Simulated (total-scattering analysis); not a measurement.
# Simulated diffraction from liquid LiCl

Liquid LiCl at 1000 K, in a periodic box of 600 atoms; classical molecular dynamics, Lennard-Jones and Coulomb ion parameters for SPC/E (Joung and Cheatham, J. Phys. Chem. B 112, 9020 (2008)), full charges. The density is 1.29 g/cm³. All curves are averages over 8.4 ps. How it was made: 600 atoms placed at random at 1.3 g/cm³, melted at 1800 K for 8 ps, cooled at 100 K/ps. Whether it lies above its melting point isn't tested.

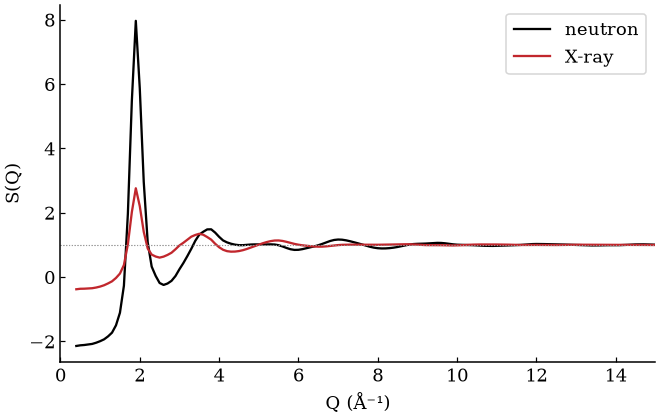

The X-ray curve is highest at Q = 1.91 Å⁻¹ (S ≈ 2.8), the neutron curve at 1.90 Å⁻¹ (S ≈ 8.0). The two differ because they weigh the pairs of atoms differently: Li–Cl counts for 26 % with X-rays (at Q = 0, by the numbers of electrons) and −63 % with neutrons, Cl–Cl for 72 % and 157 %. Li scatters neutrons with a negative length, so its pairs with other elements enter the neutron curve upside down. A peak at 1.91 Å⁻¹, the first clear one of the X-ray curve, means a repeat length of 2π/1.91 = 3.29 Å. S(Q) may fall below zero in this (Faber–Ziman) form, because a smooth part from the difference between the atoms, ⟨f²⟩ − ⟨f⟩², is taken off first.

The run (LAMMPS, dynamics of 29114 steps in all, LiCl, 600 atoms) took 54 s on 1 thread of Arm Neoverse V2, shared host.
